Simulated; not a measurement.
**K2S (Fm-3m): V_S, q = +2**

How does the lattice of K2S (Fm-3m) respond to V_S at charge +2, and which states lie at the filling edge? The model is a cell of 48 host atoms with 1 S taken out.

Program: an electronic-structure code. Level of theory: plane-wave PAW DFT, PBE; relaxation of all atoms of a supercell at fixed charge in a uniform background; PAW set soft_1. Results are calculated unless marked as measured.

## 1. Starting point

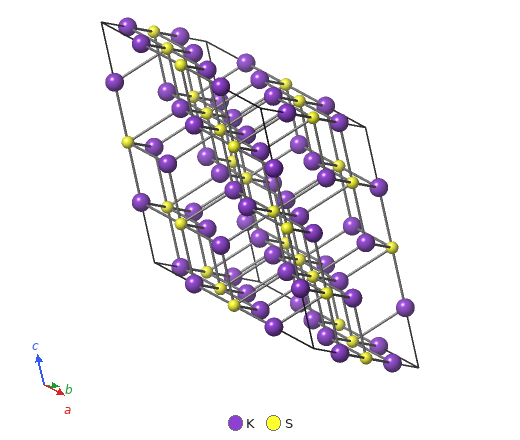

The starting structure, seen from a free direction (potassium purple, sulfur yellow). Some periodic images of atoms are drawn too.

The cell holds 47 atoms: 32 K and 15 S. Cell: a = 12.925 Å, b = 12.925 Å, c = 12.925 Å, α = 109.5°, β = 109.5°, γ = 109.5°. It derives from K2S (space group Fm-3m). Nearest the centre at fractional (0.500, 0.250, 0.250): K26 at 3.23 Å, K25 at 3.23 Å, K5 at 3.23 Å, K10 at 3.23 Å, K11 at 3.23 Å, K22 at 3.23 Å, K31 at 3.23 Å, K14 at 3.23 Å. The cell carries charge +2.

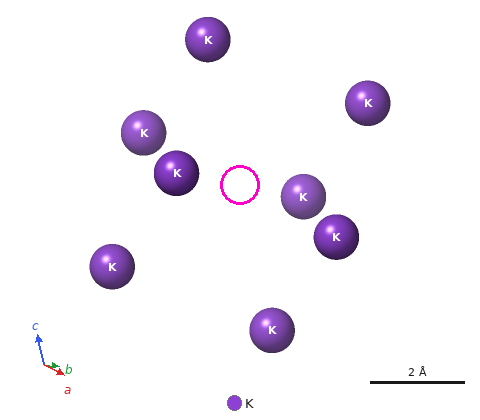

The atoms within 5 Å of the centre. A ring marks the centre wherever it is empty. Bonds to atoms that aren't drawn are left out.

Screening for the image-charge correction: ε∞ = 3.15, ε0 = 6.75, computed on the host (DFPT, PBEsol).

The cell's shortest repeat is 12.9 Å.

## 2. Relaxation, PBE

Random displacements of about 0.05 Å break the site symmetry at the start, so that the relaxation can reach a distorted minimum if there is one. Forces are taken at the zone centre alone. The cell holds 2 electrons fewer than the neutral one, with a uniform background that keeps it neutral on the whole.

The input, qp2.relax/input.yaml:

```yaml
crystal:
  lattice:
    - [-7.46228485, 7.46228485, 7.46228485]
    - [7.46228485, -7.46228485, 7.46228485]
    - [7.46228485, 7.46228485, -7.46228485]
  atoms:
    - { symbol: K, position: [0.0, 0.0, 0.25] }
    - { symbol: K, position: [0.0, 0.25, 0.0] }
    - { symbol: K, position: [0.0, 0.5, 0.75] }
    - { symbol: K, position: [0.0, 0.75, 0.5] }
    - { symbol: K, position: [0.25, 0.0, 0.0] }
    - { symbol: K, position: [0.25, 0.25, 0.75] }
    - { symbol: K, position: [0.25, 0.5, 0.5] }
    - { symbol: K, position: [0.25, 0.75, 0.25] }
    - { symbol: K, position: [0.5, 0.0, 0.75] }
    - { symbol: K, position: [0.5, 0.25, 0.5] }
    - { symbol: K, position: [0.5, 0.5, 0.25] }
    - { symbol: K, position: [0.5, 0.75, 0.0] }
    - { symbol: K, position: [0.75, 0.0, 0.5] }
    - { symbol: K, position: [0.75, 0.25, 0.25] }
    - { symbol: K, position: [0.75, 0.5, 0.0] }
    - { symbol: K, position: [0.75, 0.75, 0.75] }
    - { symbol: K, position: [0.0, 0.0, 0.75] }
    - { symbol: K, position: [0.0, 0.25, 0.5] }
    - { symbol: K, position: [0.0, 0.5, 0.25] }
    - { symbol: K, position: [0.0, 0.75, 0.0] }
    - { symbol: K, position: [0.25, 0.0, 0.5] }
    - { symbol: K, position: [0.25, 0.25, 0.25] }
    - { symbol: K, position: [0.25, 0.5, 0.0] }
    - { symbol: K, position: [0.25, 0.75, 0.75] }
    - { symbol: K, position: [0.5, 0.0, 0.25] }
    - { symbol: K, position: [0.5, 0.25, 0.0] }
    - { symbol: K, position: [0.5, 0.5, 0.75] }
    - { symbol: K, position: [0.5, 0.75, 0.5] }
    - { symbol: K, position: [0.75, 0.0, 0.0] }
    - { symbol: K, position: [0.75, 0.25, 0.75] }
    - { symbol: K, position: [0.75, 0.5, 0.5] }
    - { symbol: K, position: [0.75, 0.75, 0.25] }
    - { symbol: S, position: [0.0, 0.0, 0.0] }
    - { symbol: S, position: [0.0, 0.25, 0.75] }
    - { symbol: S, position: [0.0, 0.5, 0.5] }
    - { symbol: S, position: [0.0, 0.75, 0.25] }
    - { symbol: S, position: [0.25, 0.0, 0.75] }
    - { symbol: S, position: [0.25, 0.25, 0.5] }
    - { symbol: S, position: [0.25, 0.5, 0.25] }
    - { symbol: S, position: [0.25, 0.75, 0.0] }
    - { symbol: S, position: [0.5, 0.0, 0.5] }
    - { symbol: S, position: [0.5, 0.25, 0.25] }
    - { symbol: S, position: [0.5, 0.5, 0.0] }
    - { symbol: S, position: [0.5, 0.75, 0.75] }
    - { symbol: S, position: [0.75, 0.0, 0.25] }
    - { symbol: S, position: [0.75, 0.25, 0.0] }
    - { symbol: S, position: [0.75, 0.5, 0.75] }
    - { symbol: S, position: [0.75, 0.75, 0.5] }
  supercell: [1, 1, 1]
  defects: [{ vacancy: 41 }]
total_charge: 2
basis:
  ecutwfc: 420
  xc_grid: 2
hamiltonian:
  xc: pbe
  pseudopotentials: { kind: paw, paw: { folder: soft_1 } }
kpoints:
  mp_grid: { grid: [1, 1, 1] }
scf:
  occupations: { method: fixed }
  max_iter: 100
output:
  forces: true
  charged_corrections:
    epsilon: 3.15
    static_epsilon: 6.75
    defect_position: [0.5, 0.25, 0.25]
relax:
  f_tol: 0.02
  max_steps: 60
  random_displacement: { amplitude: 0.05, seed: 7254 }
checkpoint:
  write: "../qp2.relax.run"
  compress: false
  write_wavefunctions: true
  write_every: 100000
```

Launch:

```
$ dft run input.yaml --threads 4 --pin off --max-ram 17899MiB --backend cpu --events-out ev --progress --plain --runs-dir out
```

Numbers of over 12 decimals in the logs are rounded to 6 here.

What it wrote:

```text
[... repeated set-up lines and file paths are left out, and long positions are rounded to six places ...]
Engine: dft, aarch64-unknown-linux-gnu
Pseudopotentials: kind: paw
Pseudopotential: K, paw, valence charge 9, recommended cutoff 420 eV (normal), soft_1/K.paw
Pseudopotential: S, paw, valence charge 6, recommended cutoff 420 eV (normal), soft_1/S.paw
Functional definition: PBE
  parameter kappa = 0.804
  parameter beta = 0.066725
  exchange = pbe_x(kappa = kappa, mu = beta*pi^2/3)
  correlation = pbe_c(beta = beta)
Crystal: 47 atoms, lattice volume = 1662.170 Å³
Basis set: ecut = 420 eV, 32421 PW (Γ), exchange–correlation on 180×180×180 points (8 copies of the dense FFT grid, shifted against one another)
Bands: 235, of which v1, the nominal top of the filled ones, is band 188 counted from 1 (187 counted from 0)
Symmetry: 1 space group operations
k-points: 1
Non-local potential: K, projectors of the file, l = 0: 3, l = 1: 2, l = 2: 2
Non-local potential: S, projectors of the file, l = 0: 2, l = 1: 2, l = 2: 1
PAW form: soft (Blöchl's): semilocal exchange-correlation on the pseudo side does not see the compensation charge
PAW one-centre angular grid: K, 110 points (default); XC on 64 Gauss nodes
PAW one-centre angular grid: S, 110 points (default); XC on 64 Gauss nodes
Initial density: superposition of atomic densities (chi_scale 0.1, normalization cell, long waves kept (reshape's long-wave potential 0.25 eV rms))
Initial wavefunctions: pseudopotential atomic-orbital guess
Functional: x = pbe(κ = 0.804, μ = 0.219515), c = pbe(β = 0.066725)
SCF iter   1: F=—  HF=-62798.933678 eV  |F-HF|=—  |Δ(HF+E_count)|=         —  Δρ=2.40e-2  dr2=1.50e1  ethr=3.10e-3  ⟨swp⟩=5.0  Hψ=659  notcnv=0  defer=42
preconditioner: auto → Resta (q_TF=auto, 2.130 Å⁻¹)  ε∞=2.3  [insulator: Δε(μ)=1.143 eV  Ē_g=14.270 eV  n_scr=248 (ndim 8)  ℏωp=16.1 eV  f_vac=0.000  ε∞_Penn≈2.3]
SCF iter   2: F=—  HF=-62794.834144 eV  |F-HF|=—  |Δ(HF+E_count)|=    4.10e0  Δρ=1.05e-2  dr2=3.89e0  ethr=3.10e-3  ⟨swp⟩=3.0  Hψ=386  notcnv=0  defer=42
SCF iter   3: F=—  HF=-62794.437654 eV  |F-HF|=—  |Δ(HF+E_count)|=   3.96e-1  Δρ=2.62e-3  dr2=2.32e-1  ethr=1.04e-3  ⟨swp⟩=4.0  Hψ=364  notcnv=0  defer=43
SCF iter   4: F=—  HF=-62794.619612 eV  |F-HF|=—  |Δ(HF+E_count)|=   1.82e-1  Δρ=9.41e-4  dr2=4.85e-2  ethr=6.16e-5  ⟨swp⟩=3.0  Hψ=247  notcnv=0  defer=45
SCF iter   5: F=—  HF=-62794.631878 eV  |F-HF|=—  |Δ(HF+E_count)|=   1.23e-2  Δρ=3.96e-4  dr2=4.99e-3  ethr=1.29e-5  ⟨swp⟩=4.0  Hψ=257  notcnv=0  defer=45
SCF iter   6: F=—  HF=-62794.642818 eV  |F-HF|=—  |Δ(HF+E_count)|=   1.09e-2  Δρ=1.30e-4  dr2=6.14e-4  ethr=1.33e-6  ⟨swp⟩=3.0  Hψ=394  notcnv=0  defer=45
SCF iter   7: F=—  HF=-62794.644092 eV  |F-HF|=—  |Δ(HF+E_count)|=   1.27e-3  Δρ=5.64e-5  dr2=1.12e-4  ethr=1.63e-7  ⟨swp⟩=3.0  Hψ=406  notcnv=0  defer=45
SCF iter   8: F=—  HF=-62794.644269 eV  |F-HF|=—  |Δ(HF+E_count)|=   1.76e-4  Δρ=1.70e-5  dr2=8.47e-6  ethr=2.97e-8  ⟨swp⟩=2.0  Hψ=256  notcnv=0  defer=45
SCF iter   9: F=-62794.644316 eV  HF=-62794.644310 eV  |F-HF|=5.85e-6  |Δ(HF+E_count)|=   4.16e-5  Δρ=7.12e-6  dr2=1.36e-6  ethr=2.25e-9  ⟨swp⟩=5.0  Hψ=633  notcnv=0
SCF 1 converged in 9 iterations: F = -62794.644316 eV  dr2 = 1.36e-6
  greatest PAW one-centre occupation: 0.988 electrons in one spin orbital (limit 2), on the K atom at site 4 (counted from 0), in its partial waves of l = 0
relax step   1: F+E_penalty+E_count = -62794.64431617 eV  Δ(F+E_penalty+E_count) = +0.000e0 eV  max|allowed force component| = 4.459e-1 eV/Å  Δτ_max = 0.0000 Å  (9 SCF iters, dr2 threshold 1.00e-5 eV, accepted)
[... the SCF cycles and remarks between the steps are left out from here to the last step ...]
relax step   2: F+E_penalty+E_count = -62795.64995468 eV  Δ(F+E_penalty+E_count) = -1.006e0 eV  max|allowed force component| = 2.179e-1 eV/Å  Δτ_max = 0.1950 Å  (7 SCF iters, dr2 threshold 1.24e-5 eV, accepted)
relax step   3: F+E_penalty+E_count = -62795.92949880 eV  Δ(F+E_penalty+E_count) = -2.795e-1 eV  max|allowed force component| = 4.670e-2 eV/Å  Δτ_max = 0.2000 Å  (6 SCF iters, dr2 threshold 2.97e-6 eV, accepted)
SCF iter   1: F=—  HF=-62795.961255 eV  |F-HF|=—  |Δ(HF+E_count)|=         —  Δρ=1.37e-3  dr2=4.96e-2  ethr=1.61e-4  ⟨swp⟩=6.0  Hψ=528  notcnv=0  defer=45
SCF iter   2: F=—  HF=-62795.945844 eV  |F-HF|=—  |Δ(HF+E_count)|=   1.54e-2  Δρ=4.67e-4  dr2=4.68e-3  ethr=1.32e-5  ⟨swp⟩=2.0  Hψ=409  notcnv=0  defer=45
SCF iter   3: F=—  HF=-62795.944927 eV  |F-HF|=—  |Δ(HF+E_count)|=   9.17e-4  Δρ=1.55e-4  dr2=3.39e-4  ethr=1.25e-6  ⟨swp⟩=2.0  Hψ=354  notcnv=0  defer=45
SCF iter   4: F=—  HF=-62795.945138 eV  |F-HF|=—  |Δ(HF+E_count)|=   2.11e-4  Δρ=3.31e-5  dr2=3.76e-5  ethr=9.03e-8  ⟨swp⟩=2.0  Hψ=354  notcnv=0  defer=45
SCF iter   5: F=—  HF=-62795.946857 eV  |F-HF|=—  |Δ(HF+E_count)|=   1.72e-3  Δρ=1.04e-5  dr2=7.25e-6  ethr=1.00e-8  ⟨swp⟩=2.0  Hψ=354  notcnv=0  defer=42
SCF iter   6: F=—  HF=-62795.946897 eV  |F-HF|=—  |Δ(HF+E_count)|=   3.99e-5  Δρ=5.87e-6  dr2=1.86e-6  ethr=1.93e-9  ⟨swp⟩=3.0  Hψ=355  notcnv=0  defer=44
SCF iter   7: F=—  HF=-62795.946903 eV  |F-HF|=—  |Δ(HF+E_count)|=   5.46e-6  Δρ=2.03e-6  dr2=1.41e-7  ethr=4.96e-10  ⟨swp⟩=3.0  Hψ=355  notcnv=0  defer=45
SCF iter   8: F=-62795.946903 eV  HF=-62795.946903 eV  |F-HF|=1.67e-8  |Δ(HF+E_count)|=   5.09e-7  Δρ=8.81e-7  dr2=1.75e-8  ethr=2.66e-11  ⟨swp⟩=5.0  Hψ=669  notcnv=0
SCF 4 converged in 8 iterations: F = -62795.946903 eV  dr2 = 1.75e-8
relax step   4: F+E_penalty+E_count = -62795.94690338 eV  Δ(F+E_penalty+E_count) = -1.740e-2 eV  max|allowed force component| = 2.878e-3 eV/Å  Δτ_max = 0.0622 Å  (8 SCF iters, accepted)
NSCF: frozen V_eff on 1 k-points
the search or the solves at the SCF's close seem to have found levels that the self-consistency loop had missed (the run counts 2). By its estimate they hold under 1e-12 electrons; where the run keeps them, the occupations were computed again with them
SCF converged after 8 iterations
Free energy (F): -62795.946903 eV
Harris-Foulkes:  -62795.946903 eV  (|F-HF|=1.67e-8)
Internal energy: -62795.946903 eV  (E = F + TS)
E sigma→0 (E₀):  -62795.946903 eV
Fermi energy:    2.539505 eV
--- Per-component energies (eV) ---
  E_band       = -3696.343629
  E_kinetic    = 9733.642797
  E_local      = -23273.500039  (includes V_loc(G=0)·N_el)
  E_nonlocal   = 920.547895
  E_hartree    = 8271.279867
  E_xc         = -5669.847823
  E_vxc        = -6536.141997  (∫ρ·V_xc dr)
  E_paw        = -34153.138082  (= ΣΔE_a)
  E_vpaw       = -1083.451623  (= ΣTr[D̂ρ^β])
  E_aug_tail   = -0.000141  (compensation charges beyond the density's cutoff)
  E_ewald      = -18624.931378
  E_smearing   = -0.000000  (= −TS)
  E_closure    = -0.000000  (closes the sum)
  E_deformation_potential = 19.510097  (in the stress; not in F)
  Σ components = -62795.946903   (vs F -62795.946903, Δ=0.00e0)
--- Forces (eV/Å), atoms counted from 1 ---
  atom   1  K     -0.00023400    -0.00060426     0.00131768
  atom   2  K      0.00049757     0.00071943     0.00019161
  [... 2 atoms left out ...]
  atom   5  K     -0.00247883    -0.00178958    -0.00159525
  [... 4 atoms left out ...]
  atom  10  K      0.00077778     0.00173042    -0.00150839
  atom  11  K      0.00071779    -0.00008966     0.00095933
  [... 2 atoms left out ...]
  atom  14  K     -0.00153804     0.00239485     0.00287819
  [... 7 atoms left out ...]
  atom  22  K      0.00206305    -0.00098256    -0.00125346
  [... 2 atoms left out ...]
  atom  25  K     -0.00057028     0.00184027    -0.00191602
  atom  26  K     -0.00139384    -0.00085347    -0.00010283
  [... 4 atoms left out ...]
  atom  31  K      0.00138090     0.00073964     0.00023825
  [... 10 atoms left out ...]
  atom  42  S      0.00014073    -0.00147268     0.00109484
  [... 2 atoms left out ...]
  atom  45  S     -0.00107847    -0.00054412     0.00139284
  [... 2 atoms left out ...]
  max |Σ_I F_I| component: 2.27e-5 eV/Å
--- Charged-cell corrections in eV (Makov–Payne, q = +2.000 e, ε = 6.750) ---
  F (periodic)     = -62795.946903  (uncorrected; the corrections below are reported, never added to it)
  E_corr1          = +1.040366  (monopole, q²α_M/2εL)
  F Makov-Payne    = -62794.906537  (F + E_corr1; no measured alignment; for a localised charge, not one spread in a band: unchecked)
  no potential alignment in this run, which stands beside a crystal: run the host's input off dft write-host-input, and read the two finished runs by dft place-levels (neither reads a slab, a wire or a sheet, whose cell leaves a vacuum)
--- Band table (eV) ---
  k-point 0: bands = ["-27.0748", "-27.0721", "-27.0713", "-27.0709", [... 227 left out ...] "8.3715", "8.3715", "8.3820", "8.3825"]
--- Relaxed structure (4 steps of the walk, 4 accepted, 0 SCFs on fresh bases) ---
  F+E_penalty+E_count = -62795.94690338 eV   max|allowed force component| = 2.878e-3 eV/Å
  atoms:
    - { symbol: K, position: [-0.002523, -0.005000, 0.250321] }
    - { symbol: K, position: [-0.002593, 0.249645, -0.004453] }
    [... 2 atoms left out ...]
    - { symbol: K, position: [0.218009, -0.032424, -0.031884] }
    [... 4 atoms left out ...]
    - { symbol: K, position: [0.500175, 0.249761, 0.532536] }
    - { symbol: K, position: [0.500132, 0.532130, 0.250207] }
    [... 2 atoms left out ...]
    - { symbol: K, position: [0.782239, 0.249613, 0.250203] }
    [... 7 atoms left out ...]
    - { symbol: K, position: [0.217766, 0.249663, 0.250212] }
    [... 2 atoms left out ...]
    - { symbol: K, position: [0.500159, -0.032718, 0.250210] }
    - { symbol: K, position: [0.500222, 0.249826, -0.032235] }
    [... 4 atoms left out ...]
    - { symbol: K, position: [0.782676, 0.532156, 0.532690] }
    [... 10 atoms left out ...]
    - { symbol: S, position: [0.500166, 0.499099, 0.000908] }
    [... 2 atoms left out ...]
    - { symbol: S, position: [0.749517, 0.249685, 0.000966] }
    [... 2 atoms left out ...]
```

The job ended after 34 s (4 threads of Arm Neoverse V1, shared host; peak memory 1.6 GiB; 2.2 min of CPU time).

Relaxation path:

```
step  energy less that of the first step (eV)  largest force component (eV/Å)
   1                                   0.0000                          0.4459
   2                                  -1.0056                          0.2179
   3                                  -1.2852                          0.0467
   4                                  -1.3026                          0.0029
```

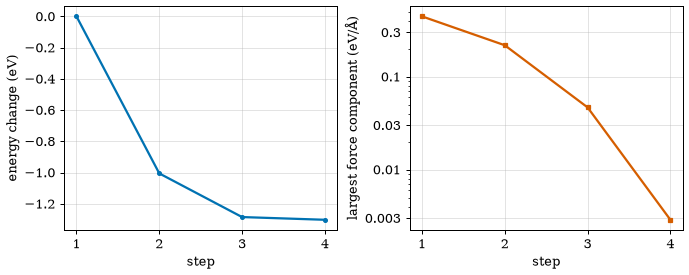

Energy and largest force along the relaxation.

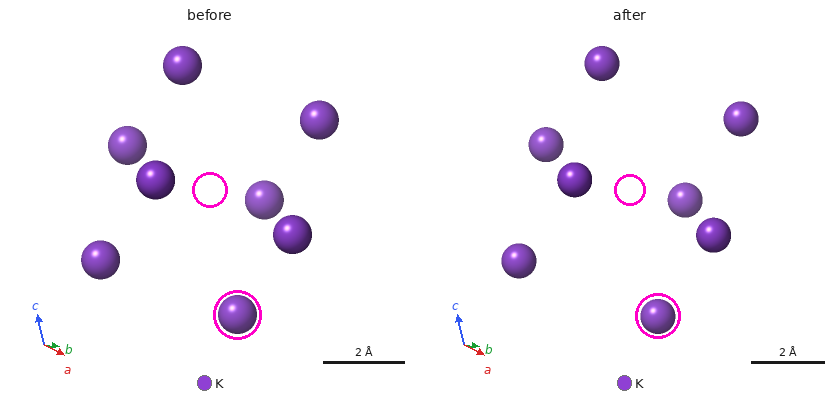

Before and after: the atoms that start within 5 Å of the centre. K26, which moves most, is ringed if it is among them. A ring with no atom in it marks the empty centre. Bonds to atoms that aren't drawn are left out.

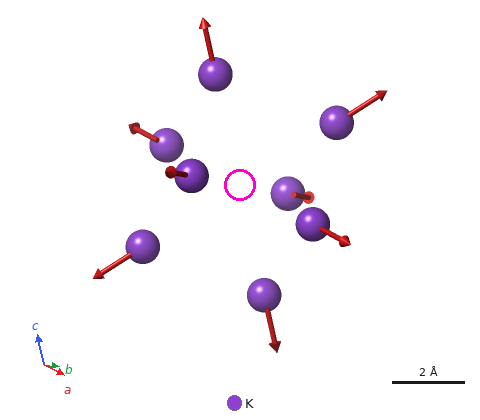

Displacements in the relaxation from the typed sites near the centre, exaggerated, the mean shift taken out; the longest in the cell stands for 0.42 Å. A ring marks the centre wherever it is empty. Bonds to atoms that aren't drawn are left out.

The atoms that moved most (Å, from the sites as typed, ahead of the random displacement, the mean shift of all atoms taken out):

```
atom      dx      dy      dz  length
 K26  -0.242  -0.243   0.244   0.421
 K31   0.241   0.242   0.243   0.420
 K11   0.242  -0.243   0.242   0.419
 K25  -0.242   0.242  -0.242   0.419
 K22   0.241  -0.242  -0.242   0.418
 K10   0.241   0.240  -0.240   0.417
  K5  -0.240  -0.240  -0.240   0.415
 K14  -0.241   0.240   0.239   0.415
```

The largest force component ends at 0.0029 eV/Å, within the tolerance of 0.02 eV/Å. The energy fell by 1.30 eV, counted from the randomly displaced start.

The atoms nearest to the centre after the run:

```
atom  distance (Å)
 K11         3.645
  K5         3.646
 K22         3.647
 K26         3.648
 K14         3.649
 K31         3.651
 K10         3.652
 K25         3.656
```

## 3. A series in cutoff

The input, qp2.e250/input.yaml:

```yaml
crystal:
  checkpoint: "../qp2.relax.run"
  host: checkpoint
total_charge: 2
basis:
  ecutwfc: 250
  xc_grid: 2
hamiltonian:
  xc: pbe
  pseudopotentials: { kind: paw, paw: { folder: soft_1 } }
kpoints:
  mp_grid: { grid: [1, 1, 1], shift: [0.25, 0.25, 0.25] }
scf:
  occupations: { method: fixed }
  max_iter: 100
output:
  forces: true
  charged_corrections:
    epsilon: 3.15
    static_epsilon: 6.75
    defect_position: [0.5, 0.25, 0.25]
  eigenvalues: true
checkpoint:
  write: "../qp2.e250.run"
  compress: false
  write_wavefunctions: false
  write_every: 100000
```

Single points on the same structure, on Arm Neoverse V1, shared host:

```
    setting  threads  energy less the last (eV)  largest force (eV/Å)  SCF cycles  time  peak memory (GiB)
ecutwfc 250        4                     5.6257                 0.003          10  13 s                1.2
ecutwfc 300        4                     0.6198                 0.003          11  16 s                1.5
ecutwfc 350        4                     0.0517                 0.003          11  20 s                1.7
ecutwfc 420        4                     0.0090                 0.003          11  27 s                2.2
ecutwfc 500        4                     0.0030                 0.003          11  32 s                2.7
ecutwfc 600        4                     0.0010                 0.003          11  44 s                3.5
ecutwfc 750        4                     0.0000                 0.003          11  60 s                4.8
```

## 4. Results

```json
{
 "charge": "+2",
 "total moment": "none, the run has no spin polarisation",
 "energy gained in the first finished relaxation of this state as set up": "1.30 eV, from the randomly displaced start",
 "largest displacement from the ideal sites": "0.42 Å",
 "atoms nearest to the centre": "K 3.65, K 3.65, K 3.65, K 3.65, K 3.65, K 3.65, K 3.65, K 3.66 Å"
}
```

What this shows: At charge +2 the cell relaxes by 1.30 eV from its start (a figure that depends in part on that start) in its first finished relaxation; after the last one (PBE) atoms stand up to 0.42 Å from the ideal sites. The energy fell by 1.303 eV from the randomly displaced start; against the sites as typed, K26 ends farthest off, by 0.42 Å, once the mean shift is taken out. The character of the states at the filling edge was not obtained, because no run with that analysis finished for this charge. Keep in mind: sampling at the zone centre alone can move energies of charged and open-shell states by tenths of an eV or more in cells of this size; PBE makes the gap too small and tends to spread out bound carriers.

[Logs are printed without paths, hosts, clocks, repeated set-up lines and the standing remarks that a program may print on its own settings, such as how far it seeks lower states.]

[Hosts, paths, dates, database ids (printed as entryN), source tags and the programs' standing remarks are cut or masked in the printed files.]

[A defect's name tells the site on which it was built; relaxed atoms can leave that site.]

[For some hosts the program warned that the k-mesh of the response run may be too coarse for force constants and the static dielectric constant; such warnings are not shown here.]
